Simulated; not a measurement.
# BH₂− (triplet): trial inputs and their diagnosis at angle H2–B1–H3 = 139.0°

2 inputs are run for BH₂− (triplet) as typed; the log has to tell whether the result can be used and what must change.

Method: the settings change from run to run; program: unnamed code, Gaussian basis.

19 further runs of the same task are left out: 1 for a mislabelled method, 13 that didn't finish, 5 set aside as unsound or not needed.

## (1) The geometry

The geometry derives from a PBE0/def2-TZVPD stationary point (not a proven minimum). One angle is set to the value named; bond lengths are kept.

3 atoms, charge -1, spin multiplicity 3.

Atoms are counted from 1 here; the program's logs count them from 0.

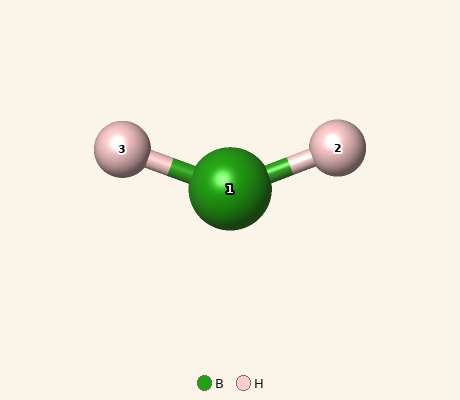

The geometry (boron green, hydrogen pink); atoms are numbered from 1 in the order of the file.

## (2) Attempt 1

The input, in.yaml:

```yaml
crystal:
  periodic: [false, false, false]
  atoms:
    - {symbol: B, position_ang: [0.000000, -0.066548, 0.000000]}
    - {symbol: H, position_ang: [0.000000, 0.356894, -1.132548]}
    - {symbol: H, position_ang: [0.000000, 0.356894, 1.132548]}
basis:
  gaussian: {orbitals: "6-31++G**"}
total_charge: -1
magnetization: {spin_polarized: false, initial_magnetization: 2}
hamiltonian: {pseudopotentials: {relativity: none}}
correlation: {method: mp2, frozen_orbitals: {B: 9}}
output: {forces: true}
```

Command:

```
$ dft run in.yaml --threads 1 --pin off --events-out ev --progress --plain --max-ram 2393MiB
```

The program printed:

```text
Functional definition: HF
  name "HF"
  cite "Fock, Z. Phys. 61, 126 (1930) doi:10.1007/BF01340294"
  parent pbe
  exchange = exact_x
  correlation = 0
Error: "frozen_orbitals" has no count for H
```

It took 0.03 s on 1 thread of Arm Neoverse V1, shared host.

What is wrong: The run was refused. The frozen-orbital counts are incomplete or too large. Fix: leave frozen_orbitals out, or give each element a count that its core has.

## (3) Attempt 2

The input, in.yaml:

```yaml
crystal:
  periodic: [false, false, false]
  atoms:
    - {symbol: B, position_ang: [0.000000, -0.066548, 0.000000]}
    - {symbol: H, position_ang: [0.000000, 0.356894, -1.132548]}
    - {symbol: H, position_ang: [0.000000, 0.356894, 1.132548]}
basis:
  gaussian: {orbitals: "6-31++G**"}
total_charge: -1
magnetization: {spin_polarized: false, initial_magnetization: 2}
correlation: {method: sc_nevpt2, electrons: outside_noble_gas, active_space: {window: {electrons: 4, orbitals: 4}, places: [1, 2]}}
scf: {lower_state_search: off}
```

Launched as before.

The program printed:

```text
Error: invalid value for `correlation.active_space`: name one of window, places and ras
```

Wall time 0.03 s (1 thread of Arm Neoverse V1, shared host).

**Diagnosis.** The run was refused. The active space is defined twice. Cure: keep one definition.

## (4) Summary

```tsv
attempt	level	ended	cause	time
1	MP2 on ROHF/6-31++G**	refused	the frozen-orbital counts are incomplete or too large	0.03 s
2	NEVPT2(4,4)/6-31++G**	refused	the active space is defined twice	0.03 s
```

2 refused.
